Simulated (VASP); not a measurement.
# How U changes NiSb (Breithauptite), part 3 of 3

Aim: follow the moments and the gap of NiSb (Breithauptite) as U grows. The start is a cell from a database of measured crystal structures.

VASP 6.6.1, plane waves and PAW; the level of theory is named at each step.

Still holding for the runs below: The k-mesh is coarse for a metal. A U on the itinerant d states of such a compound is hard to justify; it moves the bands at the Fermi level.

So far. Step 9 (Series over U, start order AFM, U 6): Energy at zero smearing: -14.27013 eV. Step 9 (Series over U, start order AFM, U 6): The run ends at a pressure of -1.32 GPa.

The database entry behind the starting cell differs from later determinations by our own check (c about 0.3 % short), so it need not match the best structure at ambient conditions.

**10. Series over U, start order fm, U 8**

This step: PBE, DFT+U (Ni d 8 eV), spin-polarised from a ferromagnetic start; plane waves and PAW (Sb, Ni) (VASP 6.6.1).

File INCAR:

```
SYSTEM = NiSb
PREC = Accurate
ENCUT = 350
EDIFF = 1E-06
NELM = 150
ISMEAR = 0
SIGMA = 0.05
LREAL = .FALSE.
ALGO = Normal
GGA = PE
NBANDS = 24
ISPIN = 2
MAGMOM = 0 0 1 1
LDAU = .TRUE.
LDAUTYPE = 2
LDAUL = -1 2
LDAUU = 0 8
LDAUJ = 0 0
LDAUPRINT = 1
LASPH = .TRUE.
LMAXMIX = 4
LORBIT = 11
LWAVE = .FALSE.
LCHARG = .FALSE.
AMIX = 0.2
BMIX = 1E-04
AMIX_MAG = 0.8
BMIX_MAG = 1E-04
NEDOS = 1200
```

File POSCAR:

```
NiSb
1.0
    3.9280000000      0.0000000000      0.0000000000
   -1.9640000000      3.4017477861      0.0000000000
    0.0000000000      0.0000000000      5.1200000000
Sb Ni
2 2
Direct
    0.6666666667      0.3333333333      0.7500000000
    0.3333333333      0.6666666667      0.2500000000
    0.0000000000      0.0000000000      0.5000000000
    0.0000000000      0.0000000000      0.0000000000
```

File KPOINTS:

```
Automatic mesh
0
Gamma
5 5 4
0 0 0
```

PAW data sets: Sb and Ni (PBE family, release 64).

Launch:

```bash
$ mpirun -np 1 vasp_std
```

Log:

```text
[... set-up lines as in an earlier step ...]
 entering main loop
       N       E                     dE             d eps       ncg     rms          rms(c)
DAV:   1     0.151915656800E+03    0.15192E+03   -0.97379E+03  1448   0.964E+02
DAV:   2    -0.229264448543E+01   -0.15421E+03   -0.14724E+03  1592   0.234E+02
DAV:   3    -0.110352461556E+02   -0.87426E+01   -0.86791E+01  1696   0.740E+01
DAV:   4    -0.111611895474E+02   -0.12594E+00   -0.12591E+00  1680   0.878E+00
[...]
DAV:  18    -0.113430780050E+02   -0.21038E-05   -0.61144E-06  1168   0.260E-02    0.473E-03
DAV:  19    -0.113430804711E+02   -0.24662E-05   -0.41356E-06  1152   0.322E-02    0.312E-03
DAV:  20    -0.113430813000E+02   -0.82886E-06   -0.27187E-06   952   0.155E-02
   1 F= -.11343081E+02 E0= -.11341757E+02  d E =-.264914E-02  mag=     0.0145
```

It took 48 s on 1 MPI rank of AMD EPYC 7R43, shared host; peak memory 0.14 GiB.

OUTCAR, selected parts (step 10):

```text
  Total       -2.5743013     -2.5743013     -1.3184757      0.0000000      0.0000000      0.0000000
  in kB      -60.2873806    -60.2873806    -30.8772893      0.0000000      0.0000000      0.0000000
  external PRESSURE =     -50.4840168 kB  Pullay stress =       0.0000000 kB

 POSITION                                       TOTAL-FORCE (eV/Angst)
 -----------------------------------------------------------------------------------
      1.96400      1.13392      3.84000        -0.000000     -0.000000      0.000000
     -0.00000      2.26783      1.28000         0.000000      0.000000      0.000000
      0.00000      0.00000      2.56000        -0.000000     -0.000000      0.000000
      0.00000      0.00000      0.00000        -0.000000     -0.000000      0.000000
 -----------------------------------------------------------------------------------
    total drift:                               -0.000000      0.000000     -0.000000

  FREE ENERGIE OF THE ION-ELECTRON SYSTEM (eV)
  ---------------------------------------------------
  free  energy   TOTEN  =       -11.3430813000 eV

  energy  without entropy=      -11.3404321592  energy(sigma->0) =      -11.34175673

 magnetization (x)
# of ion       s       p       d       tot
------------------------------------------
    1        0.000  -0.000   0.000   0.000
    2        0.000  -0.000   0.000   0.000
    3       -0.000   0.000   0.007   0.007
    4       -0.000   0.000   0.007   0.007
--------------------------------------------------
tot          0.001  -0.000   0.013   0.014

[... 2 parts as in an earlier step ...]

[... 1 further part left out ...]
[key lines of the parts left out:]
E-fermi :   9.5341
```

The density of states has structure finer than the step of the table below, so its rows give means over 2 eV, whole bins alone (the curve runs from -12.0 to 7.87 eV). Peaks (eV: height): total -4.0: 8.81, -3.7: 10.3, -2.9: 14.6, -2.3: 8.47; Sb s -10.8: 1.53, -9.8: 1.64, -9.4: 2.10, -9.1: 1.50; Sb p 1.4: 1.31, 1.8: 1.07, 2.4: 1.10, 2.8: 1.23; Sb d 6.1: 0.586, 6.9: 0.611, 7.2: 0.943, 7.7: 0.912; Ni s -5.9: 0.76, 5.7: 0.588, 6.2: 0.496, 6.3: 0.438.

Means over bins of 0.085 eV. Density of states against energy, zero at the Fermi level; means over each step; values in states/eV/cell:

| energy (eV) | total | Sb s | Sb p | Sb d | Ni s | Ni p | Ni d |
| --- | --- | --- | --- | --- | --- | --- | --- |
| -10 | 1.55 | 0.791 | 0.0215 | 0.00135 | 0.0599 | 0.0594 | 0.0703 |
| -8 | 0.162 | 0.0938 | 8.6e-4 | 1.1e-4 | 7.4e-4 | 0.00649 | 0.0149 |
| -6 | 1.08 | 0.0250 | 0.220 | 0.00214 | 0.103 | 0.0361 | 0.249 |
| -4 | 6.37 | 0.0326 | 0.476 | 0.0282 | 0.129 | 0.107 | 4.64 |
| -2 | 4.79 | 0.0424 | 0.325 | 0.0242 | 0.0656 | 0.158 | 3.60 |
| 0 | 1.52 | 0.0788 | 0.283 | 0.0171 | 0.0322 | 0.101 | 0.604 |
| 2 | 1.78 | 0.0773 | 0.505 | 0.0346 | 0.0456 | 0.110 | 0.439 |
| 4 | 1.20 | 0.0319 | 0.257 | 0.0784 | 0.121 | 0.0423 | 0.182 |
| 6 | 1.82 | 0.0456 | 0.191 | 0.227 | 0.234 | 0.150 | 0.162 |

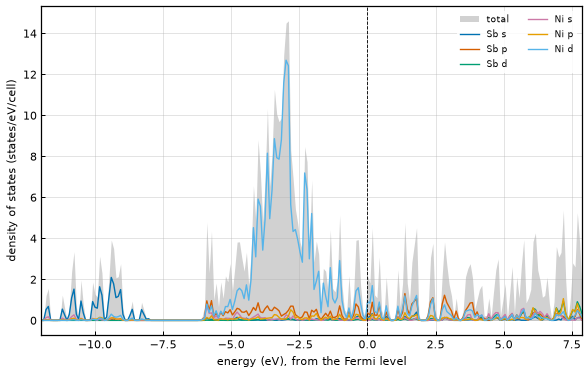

Density of states against energy.

Energy at zero smearing: -11.34176 eV.

**11. Series over U, start order AFM, U 8**

This step: PBE, DFT+U (Ni d 8 eV), spin-polarised from an antiferromagnetic start; plane waves and PAW (Sb, Ni) (VASP 6.6.1).

Edit INCAR of step 10 so:

```diff
@@ -12,3 +12,3 @@
 ISPIN = 2
-MAGMOM = 0 0 1 1
+MAGMOM = 0 0 1 -1
 LDAU = .TRUE.
```

POSCAR is that of step 10.

KPOINTS is that of step 10.

Launch:

```bash
$ mpirun -np 1 vasp_std
```

Log:

```text
[... set-up lines as in an earlier step ...]
 entering main loop
       N       E                     dE             d eps       ncg     rms          rms(c)
DAV:   1     0.151899868841E+03    0.15190E+03   -0.97369E+03  1448   0.964E+02
DAV:   2    -0.220326930312E+01   -0.15410E+03   -0.14681E+03  1600   0.234E+02
DAV:   3    -0.110246362212E+02   -0.88214E+01   -0.87461E+01  1712   0.746E+01
DAV:   4    -0.111523797343E+02   -0.12774E+00   -0.12771E+00  1624   0.891E+00
[...]
DAV:  17    -0.113430828743E+02   -0.23459E-05   -0.66549E-06  1496   0.309E-02    0.501E-03
DAV:  18    -0.113430851265E+02   -0.22522E-05   -0.30849E-06  1464   0.348E-02    0.209E-03
DAV:  19    -0.113430855063E+02   -0.37981E-06   -0.24666E-06  1160   0.186E-02
   1 F= -.11343086E+02 E0= -.11341735E+02  d E =-.270152E-02  mag=     0.0000
```

The job ended after 48 s (1 MPI rank; peak memory 0.13 GiB).

From OUTCAR (step 11):

```text
  Total       -2.5509439     -2.5509439     -1.2962729      0.0000000      0.0000000      0.0000000
  in kB      -59.7403744    -59.7403744    -30.3573242      0.0000000      0.0000000      0.0000000
  external PRESSURE =     -49.9460244 kB  Pullay stress =       0.0000000 kB

 POSITION                                       TOTAL-FORCE (eV/Angst)
 -----------------------------------------------------------------------------------
      1.96400      1.13392      3.84000        -0.000000      0.000000      0.000000
     -0.00000      2.26783      1.28000         0.000000     -0.000000      0.000000
      0.00000      0.00000      2.56000         0.000000     -0.000000      0.000000
      0.00000      0.00000      0.00000        -0.000000     -0.000000      0.000000
 -----------------------------------------------------------------------------------
    total drift:                               -0.000000      0.000000     -0.000000

  FREE ENERGIE OF THE ION-ELECTRON SYSTEM (eV)
  ---------------------------------------------------
  free  energy   TOTEN  =       -11.3430855063 eV

  energy  without entropy=      -11.3403839898  energy(sigma->0) =      -11.34173475

 magnetization (x)
# of ion       s       p       d       tot
------------------------------------------
    1        0.000   0.000   0.000   0.000
    2        0.000   0.000   0.000   0.000
    3        0.000   0.000  -0.000  -0.000
    4       -0.000  -0.000   0.000   0.000
--------------------------------------------------
tot          0.000   0.000   0.000   0.000

[... 2 parts as in an earlier step ...]

[... 1 further part left out ...]
[key lines of the parts left out:]
E-fermi :   9.5345
```

Energy at zero smearing: -11.34173 eV.

The run ends at a pressure of -4.99 GPa.

**12. Summary**

This step: DFT+U series, PBE; plane waves and PAW (VASP 6.6.1).

Derived from the runs above.

Energies at different U are not comparable. U series, by row:

```
U (eV)  J (eV)  LDAUTYPE  start  energy (eV/atom)  mean moment (μB)  gap on the mesh (eV)  pressure (GPa)
     0       0         -     fm            -5.066                 0                     0           3.871
     0       0         -    afm            -5.066                 0                     0            3.86
     2       0         2     fm             -4.45                 0                     0           1.943
     2       0         2    afm             -4.45                 0                     0           1.901
     5       0         2     fm            -3.595                 0                     0          -1.333
     5       0         2    afm            -3.595                 0                     0          -1.065
     6     0.9         4     fm            -3.568                 0                     0           -1.39
     6     0.9         4    afm            -3.568                 0                     0          -1.318
     8       0         2     fm            -2.835             0.007                     0          -5.048
     8       0         2    afm            -2.835                 0                     0          -4.995
```

**13. What came out**

| Item | Value |
| --- | --- |
| U = 0 eV, J = 0 eV, fm start | mean size of the moments 0.00 μB |
| U = 0 eV, J = 0 eV, afm start | mean size of the moments 0.00 μB |
| U = 2 eV, J = 0 eV, fm start | mean size of the moments 0.00 μB |
| U = 2 eV, J = 0 eV, afm start | mean size of the moments 0.00 μB |
| U = 5 eV, J = 0 eV, fm start | mean size of the moments 0.00 μB |
| U = 5 eV, J = 0 eV, afm start | mean size of the moments 0.00 μB |
| U = 6 eV, J = 0.9 eV, fm start | mean size of the moments 0.00 μB |
| U = 6 eV, J = 0.9 eV, afm start | mean size of the moments 0.00 μB |
| U = 8 eV, J = 0 eV, fm start | mean size of the moments 0.01 μB |
| U = 8 eV, J = 0 eV, afm start | mean size of the moments 0.00 μB |

For the ferromagnetic start without J, from U = 0 to 8 eV the mean moment goes from 0.00 to 0.01 μB, the cell stays metallic, and the pressure goes from 3.9 to -5.0 GPa. A jump between neighbouring rows can also mean that the runs ended in different spin or orbital states. U acts inside the PAW spheres, so the same number means something else in a code with other projectors.

[Lines on the potential files, build, host, timing and source positions are cut from VASP's logs without a mark.]

[Logs are printed without paths, hosts, clocks, repeated set-up lines and the standing remarks that a program may print on its own settings, such as how far it seeks lower states.]

[Hosts, paths, dates, database ids (printed as entryN), source tags and the programs' standing remarks are cut or masked in the printed files.]

[Runs that stopped without an error message from VASP are left out.]

[In band tables of VASP the shares of atoms and orbitals are scaled to a sum of 1 inside the atoms' spheres.]
